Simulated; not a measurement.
# The hydrogen interstitial H_i (bond centre, by F) in YF3 (Pnma) at charge 0, part 2 of 2

Aim: the structure, spin and electronic states of H_i (bond centre, by F) in YF3 (Pnma) with charge 0. The model is a cell of 64 host atoms with 1 H put in.

Plane-wave PAW DFT, r2SCAN, PBEsol and LDA; relaxation and single points of a defect supercell.

So far: Set-up; Geometry, r2SCAN.

## (3) Levels and charges at this geometry

Level of this step: plane-wave PAW DFT, r2SCAN; single point of a neutral defect supercell on the structure relaxed with r2SCAN.

This run also reports how far each state near the gap is spread, and the spin density at the nuclei.

File q0_M1.point/input.yaml:

```yaml
crystal:
  checkpoint: "../q0_M1.relax.run"
  host: checkpoint
basis:
  ecutwfc: 500
  xc_grid: 2
hamiltonian:
  xc: r2scan
kpoints:
  mp_grid: { grid: [1, 1, 1] }
magnetization:
  spin_polarized: true
  initial_magnetization: 1
  spin_locking: { lock_magnetization: hard }
scf:
  occupations: { method: fixed }
  max_iter: 60
output:
  forces: true
  eigenvalues: true
  charged_corrections:
    epsilon: [2.81, 2.74, 2.67]
    static_epsilon: [10.69, 10.35, 16.22]
    defect_position: [0.402248, 0.347752, 0.66232]
  eigenstates: { localisation: true }
  populations: true
  efg: {}
  band_densities: [{ bands: [v1, v1] }, { bands: [c1, c1] }]
  write_density: true
  write_potential: true
  volumetric_format: npy
checkpoint:
  read: "../q0_M1.relax.run"
  write: "../q0_M1.point.run"
  compress: false
  write_wavefunctions: false
  write_every: 100000
```

Started as:

```
$ dft run input.yaml --threads 4 --pin off --max-ram 6594MiB --backend cpu --events-out ev --progress --plain --runs-dir out
```

Numbers of over 12 decimals in the logs are rounded to 6 here.

Output:

```text
[...]
crystal.checkpoint: the structure is that of <dir>, a `relax` run, at its step 13: its result, under r2scan at a charge of 0 e; 65 atoms read, 0 with a starting moment; crystal.structure_sha256 for this input is
Y: output.efg is read without spin–orbit coupling, which moves field gradients at and beside such atoms by some per cent and up to a factor of two; PAW files take it under magnetization.noncollinear and magnetization.spin_orbit
[...]
Crystal: 65 atoms, lattice volume = 766.085 Å³
Basis set: ecut = 500 eV, 19437 PW (Γ), exchange–correlation on 144×144×128 points (8 copies of the dense FFT grid, shifted against one another)
Bands: 322, of which v1, the nominal top of the filled ones, is band 257 counted from 1 (256 counted from 0)
Symmetry: 1 space group operations
[...]
k-points: 1
[...]
Stability of the state it starts from, as read at its close in the collinear treatment: not read, because the mixer in use, unlike msr1, does not test its closes by its own steps (another_mixer); its run was given moments
Starting moments: Σ|m| = 1 μB on 65 of 65 sites; this step starts from the density that it was given
[...]
SCF iter   1: F=—  HF=-100784.745277 eV  |F-HF|=—  |Δ(HF+E_count)|=         —  Δρ=1.11e-6 (↑1.10e-6 ↓1.11e-6)  dr2=2.59e-8  dr2_τ=8.21e-10  dr2_m=6.99e-12  M=1.000 μB ∫|m|=1.069 μB  β_m=1.20  ethr=1.60e-11  ⟨swp⟩=3.5  Hψ=1581  notcnv=0
[...]
SCF iter   2: F=-100784.745277 eV  HF=-100784.745277 eV  |F-HF|=5.08e-9  |Δ(HF+E_count)|=   4.66e-9  Δρ=8.27e-7 (↑8.27e-7 ↓8.25e-7)  dr2=1.58e-8  dr2_τ=4.51e-10  dr2_m=1.57e-12  M=1.000 μB ∫|m|=1.069 μB  ethr=5.05e-12  ⟨swp⟩=6.0  Hψ=2887  notcnv=0
SCF 1 converged in 2 iterations: F = -100784.745277 eV  dr2 = 1.58e-8
[...]
this state was not tested for a lower state beside it, because the mixer in use, unlike msr1, does not test its closes by its own steps (another_mixer; see scf.mixing.algorithm and scf.lower_state_search)
SCF converged after 2 iterations
Magnetization: 1.0000 μB (257.0000 up, 256.0000 down)
Absolute magnetization: 1.0694 μB (∫|ρ↑−ρ↓|, with the PAW one-centre terms)
[...]
Per-site moments (μB) at R_I (Å): [(0.00243326, 0.916165), (-0.00081545, 0.939744), (1.2770013722769526e-5, 0.943091), [... 62 left out ...]
Free energy (F): -100784.745277 eV
[...]
Internal energy: -100784.745277 eV  (E = F + TS)
E sigma→0 (E₀):  -100784.745277 eV
Fermi energy:    7.613715 (↑ 7.613715, ↓ 4.986916) eV
[...]
--- Forces (eV/Å), atoms counted from 1 ---
  atom   1  Y      0.00117717    -0.00006811     0.00006086
  atom   2  Y      0.00108647    -0.00042553     0.00008787
  [... 8 atoms left out ...]
  atom  11  F      0.00008932    -0.00093748    -0.00074714
  [... 16 atoms left out ...]
  atom  28  F      0.00001928     0.00138595    -0.00041589
  [... 8 atoms left out ...]
  atom  37  Y     -0.00965812     0.00027028    -0.00257202
  [... 3 atoms left out ...]
  atom  41  F      0.00029671     0.00003711    -0.00014312
  [... 5 atoms left out ...]
  atom  47  F      0.00030437     0.00077020     0.00079188
  [... 3 atoms left out ...]
  atom  51  F      0.00108369     0.00039178     0.00092888
  [... 4 atoms left out ...]
  atom  56  F      0.00295340     0.00017516     0.00105414
  [... 1 atom left out ...]
  atom  58  F      0.00039084    -0.00008145    -0.00031307
  [... 4 atoms left out ...]
  atom  63  F      0.00036739    -0.00048967     0.00072207
  [... 1 atom left out ...]
  atom  65  H     -0.00172718     0.00028243    -0.00286042
  max |Σ_I F_I| component: 1.40e-2 eV/Å
--- PAW observables at the nuclei: V_zz in 10²¹ V/m², potentials from the cell's mean, atoms counted from 1 ---
  [... 20 lines on atoms farther from the defect left out ...]
  atom  11  F  V_zz =    -4.453514   η = 0.5725   by run symmetry: allowed
            electrostatic potential = -740.423932 V   contact ρ = 3120.053167 e/Å³   contact ρ_s (e/Å³): all electrons +0.601932, valence +0.739869
  [... 32 lines on atoms farther from the defect left out ...]
  atom  28  F  V_zz =    -4.468533   η = 0.5692   by run symmetry: allowed
[...]
atom  37  Y  V_zz =    +4.610121   η = 0.4033   by run symmetry: allowed
[...]
atom  41  F  V_zz =    -5.070936   η = 0.4209   by run symmetry: allowed
[...]
atom  47  F  V_zz =    -5.223096   η = 0.4982   by run symmetry: allowed
[...]
atom  51  F  V_zz =    -5.339165   η = 0.3840   by run symmetry: allowed
[...]
atom  56  F  V_zz =    -5.569649   η = 0.5641   by run symmetry: allowed
[...]
atom  58  F  V_zz =    -5.072147   η = 0.4214   by run symmetry: allowed
[...]
atom  63  F  V_zz =    -5.223775   η = 0.4985   by run symmetry: allowed
[...]
atom  65  H  V_zz =    +0.560886   η = 0.3082   by run symmetry: allowed
[...]
--- Band table (eV) ---
[...]
--- Löwdin populations: 65 sites ---
  site symbol       q [e]    m [muB]
     0      Y      9.5068     0.0066
     1      Y      9.4980     0.0014
  [... 8 atoms left out ...]
    10      F      7.4596     0.0460
  [... 16 atoms left out ...]
    27      F      7.4598     0.0455
  [... 8 atoms left out ...]
    36      Y      9.5749     0.1183
  [... 3 atoms left out ...]
    40      F      7.4705     0.0057
  [... 5 atoms left out ...]
    46      F      7.4618     0.0001
  [... 3 atoms left out ...]
    50      F      7.4879     0.0418
  [... 4 atoms left out ...]
    55      F      7.4911     0.0457
  [... 1 atom left out ...]
    57      F      7.4704     0.0056
  [... 4 atoms left out ...]
    62      F      7.4618     0.0001
  [... 1 atom left out ...]
    64      H      0.9316     0.6590
  spilling = 0.002523 (of n_electrons = 513.000000)
--- Band densities, each state counted as filled ---
  window                                       electrons  max residual (eV)  cut levels
  bands: [v1, v1]                    1.000000 + 1.000000             1.3e-4           0
  bands: [c1, c1]                    1.000000 + 1.000000             7.8e-5           0
```

Wall time 24 s (4 threads of Arm Neoverse V2, shared host); peak memory 2 GiB.

From eigenstates.tsv, first k-point; energies on the run's zero. The participation number counts the atoms that a state is spread over, of 65; bands count from 0.

| spin | band | energy (eV) | occupation | participation | largest share on | share |
| --- | --- | --- | --- | --- | --- | --- |
| down | 250 | 4.853 | 1.00 | 23.9 | F48 | 0.08 |
| down | 251 | 4.883 | 1.00 | 18.5 | F24 | 0.14 |
| down | 252 | 4.891 | 1.00 | 37.6 | F64 | 0.04 |
| down | 253 | 4.933 | 1.00 | 44.0 | F51 | 0.05 |
| down | 254 | 4.979 | 1.00 | 28.3 | F54 | 0.07 |
| down | 255 | 4.987 | 1.00 | 20.9 | F56 | 0.15 |
| down | 256 | 11.244 | 0.00 | 3.2 | H65 | 0.54 |
| down | 257 | 13.595 | 0.00 | 11.4 | Y5 | 0.26 |
| down | 258 | 13.656 | 0.00 | 25.8 | Y2 | 0.08 |
| down | 259 | 13.803 | 0.00 | 19.8 | Y38 | 0.14 |
| down | 260 | 13.910 | 0.00 | 12.5 | Y5 | 0.22 |
| up | 251 | 4.872 | 1.00 | 19.1 | F24 | 0.15 |
| up | 252 | 4.882 | 1.00 | 34.7 | F15 | 0.05 |
| up | 253 | 4.925 | 1.00 | 44.7 | F51 | 0.04 |
| up | 254 | 4.970 | 1.00 | 25.4 | F56 | 0.11 |
| up | 255 | 4.974 | 1.00 | 29.5 | F54 | 0.07 |
| up | 256 | 7.614 | 1.00 | 3.3 | H65 | 0.52 |
| up | 257 | 13.584 | 0.00 | 10.8 | Y5 | 0.27 |
| up | 258 | 13.646 | 0.00 | 25.4 | Y2 | 0.09 |
| up | 259 | 13.795 | 0.00 | 20.1 | Y38 | 0.14 |
| up | 260 | 13.899 | 0.00 | 13.4 | Y5 | 0.20 |
| up | 261 | 13.948 | 0.00 | 13.2 | Y2 | 0.24 |

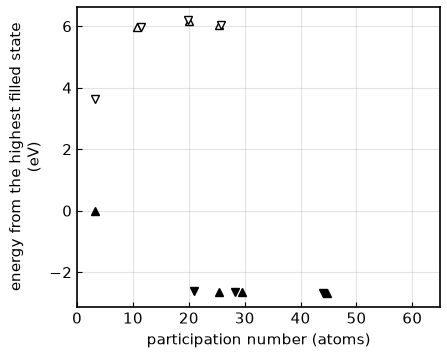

States next to the filling edge at the first k-point: energy against spread. Filled marks are occupied, open marks empty; triangles up and down are the spins.

Under r2SCAN at the zone centre alone, the highest filled state is spin up, spread over 3 of 65 atoms, and the lowest empty one, 3.63 eV above it, is spin down, spread over 3 of 65 atoms.

Valence electrons by atom (Löwdin), nearest atoms first, with the excess over far atoms of the same element, which can also hold differences between inequivalent host sites (the log counts sites from 0):

| atom | distance from the centre (Å) | electrons | excess |
| --- | --- | --- | --- |
| F51 | 1.17 | 7.488 | 0.014 |
| Y37 | 1.21 | 9.575 | 0.080 |
| H65 | 1.52 | 0.932 | - |
| F41 | 2.25 | 7.470 | -0.003 |
| F58 | 2.26 | 7.470 | -0.003 |
| F63 | 2.34 | 7.462 | -0.012 |
| F47 | 2.35 | 7.462 | -0.012 |
| F56 | 2.89 | 7.491 | 0.017 |

The largest moments in the atoms' spheres: H65 0.58, F56 0.05, F11 0.05, F28 0.05, F51 0.05, Y37 0.03 μB.

Contact couplings A = (2/3) μ0 ge μB gN μN ρs / (2S h), for each element's most abundant magnetic isotope:

| atom | isotope | distance from the centre (Å) | contact spin density (e/Å³) | A (MHz) |
| --- | --- | --- | --- | --- |
| H65 | 1H | 1.52 | 2.17 | 1436.4 |
| F51 | 19F | 1.17 | 0.691 | 430.7 |
| F56 | 19F | 2.89 | 0.673 | 419.9 |
| F11 | 19F | 3.02 | 0.602 | 375.3 |
| F28 | 19F | 3.03 | 0.596 | 371.7 |
| Y37 | 89Y | 1.21 | 1.39 | -45.4 |
| F41 | 19F | 2.25 | 0.0633 | 39.5 |
| F58 | 19F | 2.26 | 0.0617 | 38.4 |
| F19 | 19F | 3.41 | 0.0570 | 35.5 |
| F17 | 19F | 5.57 | 0.00905 | 5.6 |

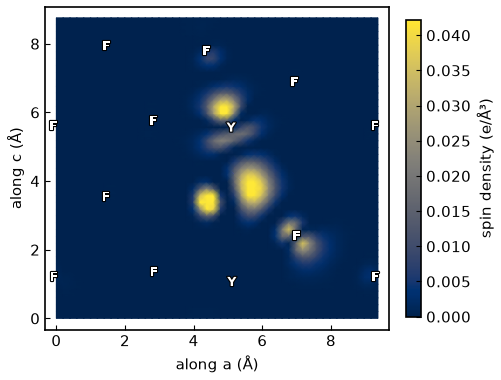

Spin density in the ac plane at fractional y = 0.348, through the centre, with atoms of Y and F within 0.45 Å of it.

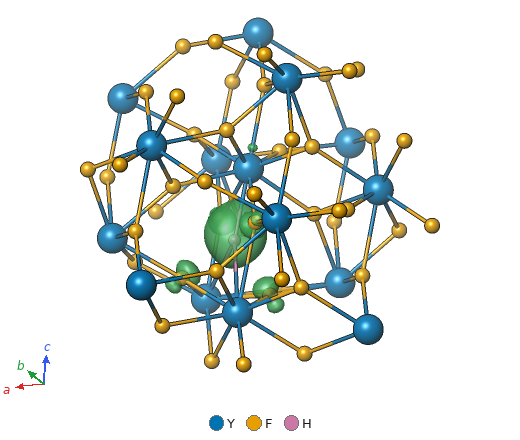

Surface of spin density = 0.054 e/Å³, which holds about 70 % of the integral of its size. Atoms within 5.5 Å of the centre are drawn.

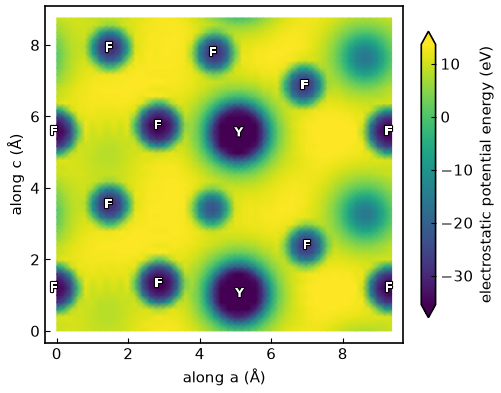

Electrostatic potential energy in the ac plane at fractional y = 0.348, through the centre, with atoms of Y and F within 0.45 Å of it. With pseudopotentials it is smooth inside the atoms' cores, unlike the true potential.

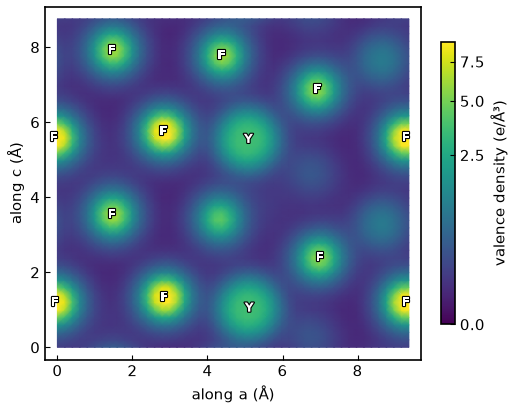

Valence density in the ac plane at fractional y = 0.348, through the centre, with atoms of Y and F within 0.45 Å of it. It is the smooth field of the valence electrons, not physical close to the nuclei. The colour scale is stretched toward low values.

## (4) Levels and charges at this geometry, PBEsol

PBEsol on the same structure is run to see how far the result rests on the functional, though not on the errors that semilocal functionals share. This run also reports how far each state near the gap is spread, and the spin density at the nuclei.

File q0_M1.pbesol/input.yaml:

```yaml
crystal:
  checkpoint: "../q0_M1.relax.run"
  host: checkpoint
basis:
  ecutwfc: 420
  xc_grid: 2
hamiltonian:
  xc: pbesol
kpoints:
  mp_grid: { grid: [1, 1, 1] }
magnetization:
  spin_polarized: true
  initial_magnetization: 1
  spin_locking: { lock_magnetization: hard }
scf:
  occupations: { method: fermi_dirac, width: 0.01 }
  max_iter: 60
output:
  forces: true
  eigenvalues: true
  charged_corrections:
    epsilon: [2.81, 2.74, 2.67]
    static_epsilon: [10.69, 10.35, 16.22]
    defect_position: [0.402248, 0.347752, 0.66232]
  eigenstates: { localisation: true }
  populations: true
  efg: {}
checkpoint:
  write: "../q0_M1.pbesol.run"
  compress: false
  write_wavefunctions: false
  write_every: 100000
```

Output:

```text
[...]
Crystal: 65 atoms, lattice volume = 766.085 Å³
Basis set: ecut = 420 eV, 15003 PW (Γ), exchange–correlation on 128×128×120 points (8 copies of the dense FFT grid, shifted against one another)
Bands: 322, of which v1, the nominal top of the filled ones, is band 257 counted from 1 (256 counted from 0)
Symmetry: 1 space group operations
[...]
k-points: 1
[...]
Starting moments: Σ|m| = 1 μB on 1 of 65 sites
[...]
SCF iter   1: F=—  HF=-99310.015500 eV  |F-HF|=—  |Δ(HF+E_count)|=         —  Δρ=5.38e-2 (↑5.30e-2 ↓5.38e-2)  dr2=8.01e1  dr2_m=5.84e-2  M=1.000 μB ∫|m|=1.012 μB  β_m=0.30  ethr=3.10e-3  ⟨swp⟩=6.5  Hψ=2157  notcnv=0  defer=74
[...]
atom  63  F  V_zz =    -5.464240   η = 0.5281   by run symmetry: allowed
[...]
atom  65  H  V_zz =    +0.538173   η = 0.3020   by run symmetry: allowed
[...]
--- Band table (eV) ---
[...]
--- Löwdin populations: 65 sites ---
  site symbol       q [e]    m [muB]
     0      Y      9.6211     0.0082
     1      Y      9.6138     0.0045
[...]
10      F      7.4168     0.0518
[...]
27      F      7.4169     0.0513
[...]
36      Y      9.7001     0.1332
[...]
40      F      7.4296     0.0063
  [... 5 atoms left out ...]
    46      F      7.4215     0.0001
  [... 3 atoms left out ...]
    50      F      7.4456     0.0467
  [... 4 atoms left out ...]
    55      F      7.4487     0.0508
  [... 1 atom left out ...]
    57      F      7.4295     0.0062
  [... 4 atoms left out ...]
    62      F      7.4216     0.0001
  [... 1 atom left out ...]
    64      H      0.9304     0.6058
  spilling = 0.002711 (of n_electrons = 513.000000)
[key lines of the parts left out:]
SCF converged after 11 iterations
Magnetization: 1.0000 μB (257.0000 up, 256.0000 down)
Free energy (F): -99286.637635 eV
Fermi energy:    9.401536 (↑ 10.723127, ↓ 7.998739) eV
```

Wall time 23 s (4 threads); peak memory 1.6 GiB; 87 s of CPU time.

Under PBEsol at the zone centre alone the largest force component on this structure is 0.07 eV/Å.

Under PBEsol at the zone centre alone, the highest filled state is spin up, spread over 3 of 65 atoms, and the lowest empty one, 2.28 eV above it, is spin down, spread over 3 of 65 atoms.

The largest moments in the atoms' spheres: H65 0.53, F56 0.05, F11 0.05, F28 0.05, F51 0.05, Y37 0.03 μB.

Isotropic hyperfine couplings from the contact spin densities (Fermi contact term with core polarisation, no dipolar part), the largest:

| atom | isotope | distance from the centre (Å) | contact spin density (e/Å³) | A (MHz) |
| --- | --- | --- | --- | --- |
| H65 | 1H | 1.52 | 1.92 | 1272.0 |
| F51 | 19F | 1.17 | 0.633 | 394.6 |
| F56 | 19F | 2.89 | 0.619 | 386.0 |
| F11 | 19F | 3.02 | 0.540 | 336.4 |
| F28 | 19F | 3.03 | 0.535 | 333.4 |

## (5) Single point, LDA

LDA on the same structure is run to see how far the result rests on the functional, though not on the errors that semilocal functionals share.

q0_M1.lda/input.yaml, as its differences from q0_M1.pbesol/input.yaml of step 4:

```diff
@@ -7,3 +7,3 @@
 hamiltonian:
-  xc: pbesol
+  xc: lda
 kpoints:
@@ -24,7 +24,4 @@
     defect_position: [0.402248, 0.347752, 0.66232]
-  eigenstates: { localisation: true }
-  populations: true
-  efg: {}
 checkpoint:
-  write: "../q0_M1.pbesol.run"
+  write: "../q0_M1.lda.run"
   compress: false
```

Output:

```text
[...]
Crystal: 65 atoms, lattice volume = 766.085 Å³
Basis set: ecut = 420 eV, 15003 PW (Γ), exchange–correlation on 128×128×120 points (8 copies of the dense FFT grid, shifted against one another)
Bands: 322, of which v1, the nominal top of the filled ones, is band 257 counted from 1 (256 counted from 0)
Symmetry: 1 space group operations
[...]
k-points: 1
[...]
Starting moments: Σ|m| = 1 μB on 1 of 65 sites
[...]
SCF iter   1: F=—  HF=-98204.294233 eV  |F-HF|=—  |Δ(HF+E_count)|=         —  Δρ=5.61e-2 (↑5.51e-2 ↓5.61e-2)  dr2=8.64e1  dr2_m=6.56e-2  M=1.000 μB ∫|m|=1.012 μB  β_m=0.30  ethr=3.10e-3  ⟨swp⟩=6.5  Hψ=2211  notcnv=0  defer=74
[...]
--- Forces (eV/Å), atoms counted from 1 ---
  atom   1  Y      0.00198392     0.00021216     0.00286757
  atom   2  Y      0.05428530    -0.00032549    -0.00775950
  [... 8 atoms left out ...]
  atom  11  F      0.04686696     0.05653610     0.01977590
  [... 16 atoms left out ...]
  atom  28  F      0.04731999    -0.05737162     0.01955443
  [... 8 atoms left out ...]
  atom  37  Y     -0.05528254     0.00063159     0.02994235
  [... 3 atoms left out ...]
  atom  41  F     -0.08192826    -0.07129205    -0.02091321
  [... 5 atoms left out ...]
  atom  47  F      0.06739769    -0.04052652     0.02707426
  [... 3 atoms left out ...]
  atom  51  F     -0.04589263     0.00023265    -0.01086572
  [... 4 atoms left out ...]
  atom  56  F      0.01252884    -0.00003296     0.02023025
  [... 1 atom left out ...]
  atom  58  F     -0.08188517     0.07133618    -0.02090906
  [... 4 atoms left out ...]
  atom  63  F      0.06774480     0.03999594     0.02672275
  [... 1 atom left out ...]
  atom  65  H      0.02502685     0.00013492    -0.08720264
  max |Σ_I F_I| component: 3.51e-5 eV/Å
--- Band table (eV) ---
[...]
[key lines of the parts left out:]
SCF converged after 11 iterations
Magnetization: 1.0000 μB (257.0000 up, 256.0000 down)
Free energy (F): -98178.026802 eV
Fermi energy:    9.105349 (↑ 10.495532, ↓ 7.600458) eV
```

Wall time 15 s (4 threads); peak memory 1.5 GiB; 56 s of CPU time.

Under LDA at the zone centre alone the largest force component on this structure is 0.09 eV/Å. Filled and empty levels lie 1.86 eV apart, against 3.63 eV under r2SCAN at the same k-points.

The largest moments in the atoms' spheres: H65 0.52, F56 0.06, F11 0.05, F28 0.05, F51 0.05, Y37 0.04 μB.

From the caveats of place-levels on the r2SCAN run of this state at the zone centre alone, each cut to its opening words:

- charge 0 (1 μB): its only k-point is the zone centre, where a defect's energies can be off by tenths of an eV or more
- charge 0 (1 μB): its displacements don't fall off away from the defect: farther atoms stand 0.016 Å off the host's places
- charge 0 (1 μB): flagged: stability check not made

## (6) What came out

| Item | Value |
| --- | --- |
| charge | 0 |
| total moment | 1.00 μB, locked in the input |
| energy gained in the first finished relaxation of this state as set up | 9.91 eV, from the start as set up |
| largest displacement from the places given at the start (r2SCAN) | 1.52 Å |
| neighbours of H65 (r2SCAN) | F 1.89, F 1.90, F 1.95, F 2.01, Y 2.09, F 2.44, F 2.44 Å |
| highest filled state at the first k-point (r2SCAN, zone centre alone) | spin up, spread over 3 of 65 atoms |
| lowest empty state at the first k-point (r2SCAN, zone centre alone) | 3.63 eV above it, spin down, spread over 3 of 65 atoms |
| largest moment in an atom's sphere (r2SCAN, zone centre alone) | 0.58 μB on H65 |
| largest contact hyperfine coupling (r2SCAN, zone centre alone) | 1436 MHz (1H, H65) |
| highest filled state at the first k-point (PBEsol, zone centre alone) | spin up, spread over 3 of 65 atoms |
| lowest empty state at the first k-point (PBEsol, zone centre alone) | 2.28 eV above it, spin down, spread over 3 of 65 atoms |
| largest moment in an atom's sphere (PBEsol, zone centre alone) | 0.53 μB on H65 |
| largest contact hyperfine coupling (PBEsol, zone centre alone) | 1272 MHz (1H, H65) |
| largest moment in an atom's sphere (LDA, zone centre alone) | 0.52 μB on H65 |

What this shows: At charge 0 the cell relaxes by 9.91 eV from its start (a figure that depends in part on that start) in its first finished relaxation; after the last one (r2SCAN) atoms stand up to 1.52 Å from the places given at the start; at the first k-point (r2SCAN, zone centre alone) the highest filled state is spread over 3 of 65 atoms and the lowest empty one lies 3.63 eV above it. place-levels (r2SCAN) holds charge 0 at 1 μB, and puts (+1/0) at 6.26 eV (no change of the lowest state) and (0/−1) at 4.59 eV (no change of the lowest state) above the valence top, with a gap of 8.67 eV. The energy fell by 9.913 eV from the randomly displaced start; against the sites as typed, H65 ends farthest off, by 1.52 Å, once the mean shift is taken out. H65 ends 1.52 Å from where it was put, so the defect's name tells the start alone. Limits (r2SCAN results): sampling at the zone centre alone can move energies of charged and open-shell states by tenths of an eV or more in cells of this size; the images are only 8.8 Å apart; r2SCAN makes the gap too small and tends to spread out bound carriers.

[Logs are printed without paths, hosts, clocks, repeated set-up lines and the standing remarks that a program may print on its own settings, such as how far it seeks lower states.]

[Hosts, paths, dates, database ids (printed as entryN), source tags and the programs' standing remarks are cut or masked in the printed files.]

[A defect's name tells the site on which it was built; relaxed atoms can leave that site.]

[For some hosts the program warned that the k-mesh of the response run may be too coarse for force constants and the static dielectric constant; such warnings are not shown here.]
